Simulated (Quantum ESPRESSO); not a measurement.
# LaMnSi2: magnetism against volume

Aim: follow moments and order energies of LaMnSi2 with volume.

Main program and level: Quantum ESPRESSO 7.5; PBE; plane waves with GBRV 1.5 PBE potentials, no spin-orbit coupling.

## 1. The starting structure

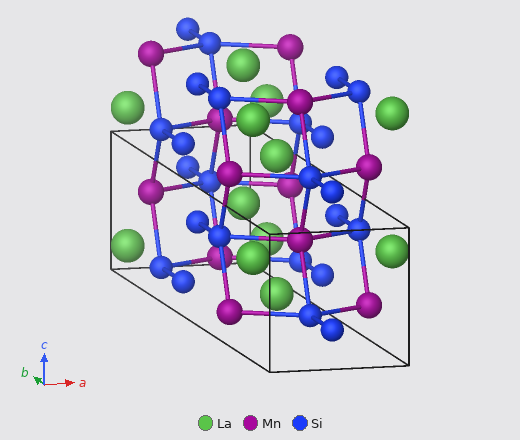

Start, viewed slightly off an axis; lanthanum green, manganese purple, silicon blue. 1×1×2 cells are drawn. This picture shows the conventional cell, with its axes. Some periodic images of atoms are drawn too.

Structure file:

```cif
data_structure
_symmetry_space_group_name_H-M 'P 1'
_symmetry_Int_Tables_number 1
_cell_length_a 9.0850
_cell_length_b 9.0850
_cell_length_c 4.0730
_cell_angle_alpha 90.000
_cell_angle_beta 90.000
_cell_angle_gamma 153.329
_cell_volume 150.90
loop_
_atom_site_label
_atom_site_type_symbol
_atom_site_fract_x
_atom_site_fract_y
_atom_site_fract_z
_atom_site_occupancy
La1 La 0.89480 0.10520 0.25000 1
La2 La 0.10520 0.89480 0.75000 1
Mn3 Mn 0.25220 0.74780 0.25000 1
Mn4 Mn 0.74780 0.25220 0.75000 1
Si5 Si 0.54500 0.45500 0.25000 1
Si6 Si 0.45500 0.54500 0.75000 1
Si7 Si 0.68400 0.31600 0.25000 1
Si8 Si 0.31600 0.68400 0.75000 1
```

The cell comes from the Crystallography Open Database.

## 2. Volume 0.92, ferro ++

All lengths scale alike; the factor is that of the volume. Atoms keep their fractional places. Seeded atoms are those given a starting moment.

File pw.in:

```
&CONTROL
  calculation = 'scf'
  prefix = 'pwscf'
  outdir = './tmp'
  pseudo_dir = './pseudo'
  disk_io = 'nowf'
  tprnfor = .true.
  tstress = .true.
/
&SYSTEM
  ibrav = 0
  nat = 8
  ntyp = 3
  ecutwfc = 40
  ecutrho = 280
  nbnd = 49
  occupations = 'smearing'
  smearing = 'fd'
  degauss = 0.00367493
  nspin = 2
  starting_magnetization(1) = 0
  starting_magnetization(2) = 0.2333
  starting_magnetization(3) = 0
/
&ELECTRONS
  conv_thr = 1.6d-08
  electron_maxstep = 150
  mixing_beta = 0.3
/
ATOMIC_SPECIES
La    138.9055 la_pbe_v1.uspp.F.UPF
Mn     54.9380 mn_pbe_v1.5.uspp.F.UPF
Si     28.0850 si_pbe_v1.uspp.F.UPF
CELL_PARAMETERS angstrom
   2.0380598853   -8.5976852238    0.0000000000
   2.0380598853    8.5976852238    0.0000000000
   0.0000000000    0.0000000000    3.9613542892
ATOMIC_POSITIONS crystal
La      0.8948000000    0.1052000000    0.2500000000
La      0.1052000000    0.8948000000    0.7500000000
Mn      0.2522000000    0.7478000000    0.2500000000
Mn      0.7478000000    0.2522000000    0.7500000000
Si      0.5450000000    0.4550000000    0.2500000000
Si      0.4550000000    0.5450000000    0.7500000000
Si      0.6840000000    0.3160000000    0.2500000000
Si      0.3160000000    0.6840000000    0.7500000000
K_POINTS automatic
8 8 8 0 0 0
```

Command:

```console
> OMP_NUM_THREADS=1 mpirun -n 4 pw.x -nk 4 -in pw.in > pw.out
```

What it wrote:

```text
Program PWSCF v.7.5 starts

     Message from routine setup:
     using ibrav=0 with symmetry is DISCOURAGED, use correct ibrav instead

     K-points division:     npool     =       4
     Subspace diagonalization in iterative solution of the eigenvalue problem:

     bravais-lattice index     =            0
     lattice parameter (alat)  =      16.6975  a.u.
     unit-cell volume          =     936.8472 (a.u.)^3
     number of atoms/cell      =            8
     number of atomic types    =            3
     number of electrons       =        68.00
     number of Kohn-Sham states=           49
     kinetic-energy cutoff     =      40.0000  Ry
     charge density cutoff     =     280.0000  Ry
     scf convergence threshold =      1.6E-08
     mixing beta               =       0.3000
     number of iterations used =            8  plain     mixing
     Exchange-correlation= SLA  PW   PBE  PBE
                           (   1   4   3   4   0   0   0)

     celldm(1)=  16.697511  celldm(2)=   0.000000  celldm(3)=   0.000000
     celldm(4)=   0.000000  celldm(5)=   0.000000  celldm(6)=   0.000000

     crystal axes: (cart. coord. in units of alat)
               a(1) = (   0.230656  -0.973035   0.000000 )
               a(2) = (   0.230656   0.973035   0.000000 )
               a(3) = (   0.000000   0.000000   0.448323 )

     reciprocal axes: (cart. coord. in units 2 pi/alat)
               b(1) = (  2.167734 -0.513856  0.000000 )
               b(2) = (  2.167734  0.513856 -0.000000 )
               b(3) = ( -0.000000  0.000000  2.230536 )

     PseudoPot. # 1 for La read from file:
     la_pbe_v1.uspp.F.UPF
     Pseudo is Ultrasoft + core correction, Zval = 11.0

     PseudoPot. # 2 for Mn read from file:
     mn_pbe_v1.5.uspp.F.UPF
     Pseudo is Ultrasoft + core correction, Zval = 15.0

     PseudoPot. # 3 for Si read from file:
     si_pbe_v1.uspp.F.UPF
     Pseudo is Ultrasoft + core correction, Zval =  4.0

     atomic species   valence    mass     pseudopotential
     La               11.00   138.90550     La( 1.00)
     Mn               15.00    54.93800     Mn( 1.00)
     Si                4.00    28.08500     Si( 1.00)

     Starting magnetic structure
     atomic species   magnetization
     La              0.000
     Mn              0.233
     Si              0.000

      8 Sym. Ops., with inversion, found ( 4 have fractional translation)

   Cartesian axes

     site n.     atom                  positions (alat units)
         1        La     tau(   1) = (   0.2306556  -0.7683088   0.1120807  )
         2        La     tau(   2) = (   0.2306556   0.7683088   0.3362421  )
         3        Mn     tau(   3) = (   0.2306556   0.4822364   0.1120807  )
         4        Mn     tau(   4) = (   0.2306556  -0.4822364   0.3362421  )
         5        Si     tau(   5) = (   0.2306556  -0.0875732   0.1120807  )
         6        Si     tau(   6) = (   0.2306556   0.0875732   0.3362421  )
         7        Si     tau(   7) = (   0.2306556  -0.3580770   0.1120807  )
         8        Si     tau(   8) = (   0.2306556   0.3580770   0.3362421  )

     number of k points=   105  Fermi-Dirac smearing, width (Ry)=  0.0037

     Number of k-points >= 100: set verbosity='high' to print them.

     Dense  grid:    74141 G-vectors     FFT dimensions: (  90,  90,  40)

     Smooth grid:    31969 G-vectors     FFT dimensions: (  72,  72,  32)

     Check: negative core charge=   -0.000017
     Generating pointlists ...
     new r_m :   0.1412 (alat units)  2.3577 (a.u.) for type    1
     new r_m :   0.1057 (alat units)  1.7650 (a.u.) for type    2
     new r_m :   0.1057 (alat units)  1.7650 (a.u.) for type    3

     Initial potential from superposition of free atoms

     starting charge      66.9330, renormalised to      68.0000

     negative rho (up, down):  7.005E-02 7.016E-02
     Starting wfcs are   82 randomized atomic wfcs

     Self-consistent Calculation

     iteration #  1     ecut=    40.00 Ry     beta= 0.30
     Davidson diagonalization with overlap
     ethr =  1.00E-02,  avg # of iterations =  2.1

     negative rho (up, down):  6.487E-02 6.408E-02

     total energy              =    -665.57956195 Ry
     estimated scf accuracy    <       2.30111628 Ry

     total magnetization       =     3.99 Bohr mag/cell
     absolute magnetization    =     4.68 Bohr mag/cell

     iteration #  2     ecut=    40.00 Ry     beta= 0.30
     Davidson diagonalization with overlap
     ethr =  3.38E-03,  avg # of iterations =  3.6

     negative rho (up, down):  5.944E-02 5.876E-02

     total energy              =    -665.16739872 Ry
     estimated scf accuracy    <      10.91548503 Ry

     total magnetization       =     4.80 Bohr mag/cell
     absolute magnetization    =     5.19 Bohr mag/cell

     [... further iterations left out ...]

     iteration # 17     ecut=    40.00 Ry     beta= 0.30
     Davidson diagonalization with overlap
     ethr =  3.12E-11,  avg # of iterations =  4.3

     negative rho (up, down):  4.940E-02 4.848E-02

     total energy              =    -666.25193159 Ry
     estimated scf accuracy    <       0.00000002 Ry

     total magnetization       =     3.24 Bohr mag/cell
     absolute magnetization    =     3.75 Bohr mag/cell

     iteration # 18     ecut=    40.00 Ry     beta= 0.30
     Davidson diagonalization with overlap
     ethr =  2.57E-11,  avg # of iterations =  2.8

     negative rho (up, down):  4.940E-02 4.848E-02

     Magnetic moment per site  (integrated on atomic sphere of radius R)
     atom   1 (R=0.141)  charge=  8.2182  magn= -0.0013
     atom   2 (R=0.141)  charge=  8.2182  magn= -0.0013
     atom   3 (R=0.106)  charge= 12.8745  magn=  1.5628
     atom   4 (R=0.106)  charge= 12.8745  magn=  1.5628
     atom   5 (R=0.106)  charge=  1.6228  magn= -0.0031
     atom   6 (R=0.106)  charge=  1.6228  magn= -0.0031
     atom   7 (R=0.106)  charge=  1.7390  magn= -0.0517
     atom   8 (R=0.106)  charge=  1.7390  magn= -0.0517

     End of self-consistent calculation

     Number of k-points >= 100: set verbosity='high' to print the bands.

     the Fermi energy is    13.2028 ev

!    total energy              =    -666.25193160 Ry
     estimated scf accuracy    <          4.1E-09 Ry
     smearing contrib. (-TS)   =      -0.00241158 Ry
     internal energy E=F+TS    =    -666.24952002 Ry

     The total energy is F=E-TS. E is the sum of the following terms:
     one-electron contribution =    -410.79138690 Ry
     hartree contribution      =     240.23387543 Ry
     xc contribution           =    -169.62498926 Ry
     ewald contribution        =    -326.06701929 Ry

     total magnetization       =     3.24 Bohr mag/cell
     absolute magnetization    =     3.76 Bohr mag/cell

     convergence has been achieved in  18 iterations

     negative rho (up, down):  4.940E-02 4.848E-02

     Forces acting on atoms (cartesian axes, Ry/au):

     atom    1 type  1   force =     0.00000000   -0.01440768    0.00000000
     atom    2 type  1   force =     0.00000000    0.01440768    0.00000000
     atom    3 type  2   force =     0.00000000    0.02581788    0.00000000
     atom    4 type  2   force =    -0.00000000   -0.02581788   -0.00000000
     atom    5 type  3   force =    -0.00000000    0.07236701    0.00000000
     atom    6 type  3   force =     0.00000000   -0.07236701    0.00000000
     atom    7 type  3   force =    -0.00000000    0.01171675    0.00000000
     atom    8 type  3   force =     0.00000000   -0.01171675    0.00000000

     Total force =     0.111789     Total SCF correction =     0.000039

     Computing stress (Cartesian axis) and pressure

     negative rho (up, down):  4.940E-02 4.848E-02
          total   stress  (Ry/bohr**3)                   (kbar)     P=       95.98
   0.00060445   0.00000000   0.00000000           88.92        0.00        0.00
   0.00000000   0.00062934   0.00000000            0.00       92.58        0.00
   0.00000000   0.00000000   0.00072365            0.00        0.00      106.45

=------------------------------------------------------------------------------=
   JOB DONE.
=------------------------------------------------------------------------------=
```

Elapsed: 12 min, on 4 MPI ranks of Arm Neoverse V1, shared host; peak memory 1.8 GiB; 50 min of CPU time.

Spin moment in the atom's sphere by atom:

```csv
atom,spin moment in the atom's sphere (μB)
La1,0.00
La2,0.00
Mn3,1.56
Mn4,1.56
Si5,0.00
Si6,0.00
Si7,-0.05
Si8,-0.05
```

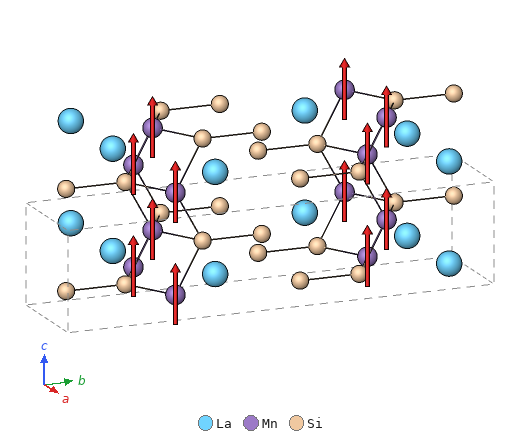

Spin moment in the atom's sphere as arrows, the longest 1.56 μB. Up and down stand for the sign. Arrows give size and sign along the axis of quantisation, drawn up and down the page. 1×1×2 conventional cells are drawn. Some periodic images of atoms are drawn too.

Numbers from this step:

```yaml
smearing_term_ts: 0.03281 eV
pressure: 9.598 GPa
magnetization: 3.242 μB
absolute_magnetization: 3.755 μB
final_state: ferromagnetic
```

## 3. Volume 0.92, antiferro +-

Changes to pw.in since step 2:

```diff
@@ -12,6 +12,6 @@
   nat = 8
-  ntyp = 3
+  ntyp = 4
   ecutwfc = 40
   ecutrho = 280
-  nbnd = 49
+  nbnd = 46
   occupations = 'smearing'
@@ -22,3 +22,4 @@
   starting_magnetization(2) = 0.2333
-  starting_magnetization(3) = 0
+  starting_magnetization(3) = -0.2333
+  starting_magnetization(4) = 0
 /
@@ -31,3 +32,4 @@
 La    138.9055 la_pbe_v1.uspp.F.UPF
-Mn     54.9380 mn_pbe_v1.5.uspp.F.UPF
+Mn1    54.9380 mn_pbe_v1.5.uspp.F.UPF
+Mn2    54.9380 mn_pbe_v1.5.uspp.F.UPF
 Si     28.0850 si_pbe_v1.uspp.F.UPF
@@ -40,4 +42,4 @@
 La      0.1052000000    0.8948000000    0.7500000000
-Mn      0.2522000000    0.7478000000    0.2500000000
-Mn      0.7478000000    0.2522000000    0.7500000000
+Mn1     0.2522000000    0.7478000000    0.2500000000
+Mn2     0.7478000000    0.2522000000    0.7500000000
 Si      0.5450000000    0.4550000000    0.2500000000
```

What it wrote:

```text
     [... lines left out ...]
Program PWSCF v.7.5 starts
     [... lines left out ...]
     number of atoms/cell      =            8
     [... lines left out ...]
     number of electrons       =        68.00
     number of Kohn-Sham states=           46
     kinetic-energy cutoff     =      40.0000  Ry
     charge density cutoff     =     280.0000  Ry
     scf convergence threshold =      1.6E-08
     [... lines left out ...]
      4 Sym. Ops. (no inversion) found ( 2 have fractional translation)
     [... lines left out ...]
     number of k points=   105  Fermi-Dirac smearing, width (Ry)=  0.0037
     [... lines left out ...]
     iteration # 32     ecut=    40.00 Ry     beta= 0.30
     [... lines left out ...]
     Magnetic moment per site  (integrated on atomic sphere of radius R)
     atom   1 (R=0.141)  charge=  8.2182  magn= -0.0015
     atom   2 (R=0.141)  charge=  8.2182  magn=  0.0015
     atom   3 (R=0.106)  charge= 12.8795  magn=  1.6159
     atom   4 (R=0.106)  charge= 12.8794  magn= -1.6167
     atom   5 (R=0.106)  charge=  1.6226  magn=  0.0026
     atom   6 (R=0.106)  charge=  1.6226  magn= -0.0026
     atom   7 (R=0.106)  charge=  1.7449  magn=  0.0030
     atom   8 (R=0.106)  charge=  1.7449  magn= -0.0030
     [... lines left out ...]
     the Fermi energy is    13.2557 ev
!    total energy              =    -666.23145783 Ry
     estimated scf accuracy    <          5.6E-09 Ry
     smearing contrib. (-TS)   =      -0.00488034 Ry
     [... lines left out ...]
     total magnetization       =    -0.00 Bohr mag/cell
     absolute magnetization    =     4.03 Bohr mag/cell
     convergence has been achieved in  32 iterations
     [... lines left out ...]
     Total force =     0.109837     Total SCF correction =     0.000147
     [... lines left out ...]
```

Wall time 19 min (4 MPI ranks); peak memory 1.8 GiB.

The run was cut off at the time limit after its SCF loop had closed; no result of it is taken.

## 4. Volume 0.92, no spin polarisation

Changes to pw.in since step 3:

```diff
@@ -12,3 +12,3 @@
   nat = 8
-  ntyp = 4
+  ntyp = 3
   ecutwfc = 40
@@ -19,7 +19,2 @@
   degauss = 0.00367493
-  nspin = 2
-  starting_magnetization(1) = 0
-  starting_magnetization(2) = 0.2333
-  starting_magnetization(3) = -0.2333
-  starting_magnetization(4) = 0
 /
@@ -32,4 +27,3 @@
 La    138.9055 la_pbe_v1.uspp.F.UPF
-Mn1    54.9380 mn_pbe_v1.5.uspp.F.UPF
-Mn2    54.9380 mn_pbe_v1.5.uspp.F.UPF
+Mn     54.9380 mn_pbe_v1.5.uspp.F.UPF
 Si     28.0850 si_pbe_v1.uspp.F.UPF
@@ -42,4 +36,4 @@
 La      0.1052000000    0.8948000000    0.7500000000
-Mn1     0.2522000000    0.7478000000    0.2500000000
-Mn2     0.7478000000    0.2522000000    0.7500000000
+Mn      0.2522000000    0.7478000000    0.2500000000
+Mn      0.7478000000    0.2522000000    0.7500000000
 Si      0.5450000000    0.4550000000    0.2500000000
```

What it wrote:

```text
     [... lines left out ...]
Program PWSCF v.7.5 starts
     [... lines left out ...]
     number of atoms/cell      =            8
     [... lines left out ...]
     number of electrons       =        68.00
     number of Kohn-Sham states=           46
     kinetic-energy cutoff     =      40.0000  Ry
     charge density cutoff     =     280.0000  Ry
     scf convergence threshold =      1.6E-08
     [... lines left out ...]
      8 Sym. Ops., with inversion, found ( 4 have fractional translation)
     [... lines left out ...]
     number of k points=   105  Fermi-Dirac smearing, width (Ry)=  0.0037
     [... lines left out ...]
     iteration # 13     ecut=    40.00 Ry     beta= 0.30
     [... lines left out ...]
     the Fermi energy is    13.1398 ev
!    total energy              =    -666.22779610 Ry
     estimated scf accuracy    <       0.00000001 Ry
     smearing contrib. (-TS)   =      -0.00492436 Ry
     [... lines left out ...]
     convergence has been achieved in  13 iterations
     [... lines left out ...]
     Total force =     0.117849     Total SCF correction =     0.000172
     [... lines left out ...]
          total   stress  (Ry/bohr**3)                   (kbar)     P=       76.52
     [... lines left out ...]
```

It took 4.6 min on 4 MPI ranks; peak memory 1.3 GiB; 18 min of CPU time.

Read from the output:

```yaml
smearing_term_ts: 0.06700 eV
pressure: 7.652 GPa
final_state: non-magnetic (no spin polarisation)
```

## 5. Volume 1.04, no spin polarisation

Changes to pw.in since step 4:

```diff
@@ -30,5 +30,5 @@
 CELL_PARAMETERS angstrom
-   2.0380598853   -8.5976852238    0.0000000000
-   2.0380598853    8.5976852238    0.0000000000
-   0.0000000000    0.0000000000    3.9613542892
+   2.1230755307   -8.9563291298    0.0000000000
+   2.1230755307    8.9563291298    0.0000000000
+   0.0000000000    0.0000000000    4.1265982518
 ATOMIC_POSITIONS crystal
```

What it wrote:

```text
     [... lines left out ...]
Program PWSCF v.7.5 starts
     [... lines left out ...]
     number of atoms/cell      =            8
     [... lines left out ...]
     number of electrons       =        68.00
     number of Kohn-Sham states=           46
     kinetic-energy cutoff     =      40.0000  Ry
     charge density cutoff     =     280.0000  Ry
     scf convergence threshold =      1.6E-08
     [... lines left out ...]
      8 Sym. Ops., with inversion, found ( 4 have fractional translation)
     [... lines left out ...]
     number of k points=   105  Fermi-Dirac smearing, width (Ry)=  0.0037
     [... lines left out ...]
     iteration # 10     ecut=    40.00 Ry     beta= 0.30
     [... lines left out ...]
[key lines of the parts left out:]
total energy              =    -666.22706262 Ry
```

The job ended after 3.5 min (4 MPI ranks; peak memory 1.5 GiB).

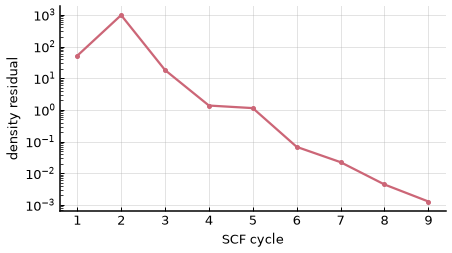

Residual by cycle in this run.

The run was cut off at its time limit.

After 9 cycles the residual stands at 0.0013.

## 6. All points

The runs not shown differ from these in the moved quantity alone.

Final states:

```csv
volume,ferro ++,antiferro +-,no spin polarisation
0.92,ferromagnetic,-,non-magnetic
0.96,ferromagnetic,antiferromagnetic,non-magnetic
1,ferromagnetic,antiferromagnetic,non-magnetic
1.04,-,-,-
1.08,-,-,-
```

The largest site moment by volume:

```csv
volume (factor),ferro ++ (μB),antiferro +- (μB)
0.9200,1.56,-
0.9600,1.66,1.98
1.0000,1.74,2.23
1.0400,-,-
1.0800,-,-
```

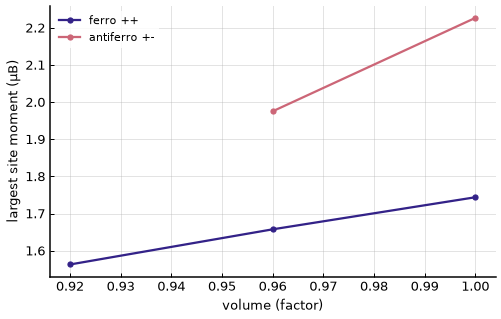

Largest site moment, plotted against volume.

The energy less that of the parallel start by volume; values in meV a seeded atom:

| volume (factor) | antiferro +- | no spin polarisation |
| --- | --- | --- |
| 0.9200 | - | 164 |
| 0.9600 | 120 | 201 |
| 1.0000 | 87.9 | 238 |
| 1.0400 | - | - |
| 1.0800 | - | - |

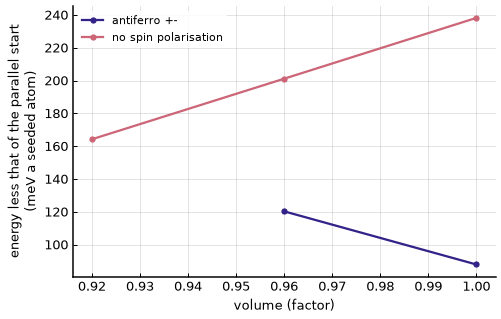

Energy less that of the parallel start, plotted against volume.

Energy over the lowest against volume; values in meV an atom:

```csv
volume (factor),ferro ++,antiferro +-,no spin polarisation
0.9200,38.8,-,79.9
0.9600,7.30,37.4,57.6
1.0000,0,22.0,59.5
1.0400,-,-,-
1.0800,-,-,-
```

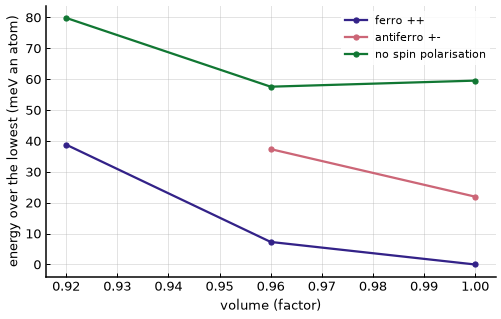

Energy over the lowest against volume.

## 7. Outcome

```json
{"moment, parallel start": "1.56 to 1.74 μB", "states met from these starts": "antiferromagnetic and ferromagnetic"}
```

What this shows: The moment of the parallel start goes from 1.56 μB at 0.92 to 1.74 μB at 1. The net moment of the cell goes from 3.24 to 3.47 μB. The radius of the spheres follows the nearest distance, so part of the change of the site moments is the spheres'. The largest moment of the start antiferro +- lies between 1.98 and 2.23 μB. Dashes mark runs that did not finish or were not started for lack of time. The start antiferro +- lies over the parallel one at every finished point, by 87.9 to 120 meV a seeded atom.

[Logs and program files are shortened in this print: banners, set-up blocks, solver, clock and traceback lines can be left out without a mark of their own.]

[Logs are printed without paths, hosts, clocks, repeated set-up lines and the standing remarks that a program may print on its own settings, such as how far it seeks lower states.]

[Hosts, paths, dates, database ids (printed as entryN), source tags and the programs' standing remarks are cut or masked in the printed files.]

[Where a cell is said to come from a database of computed structures, the database is the Materials Project.]
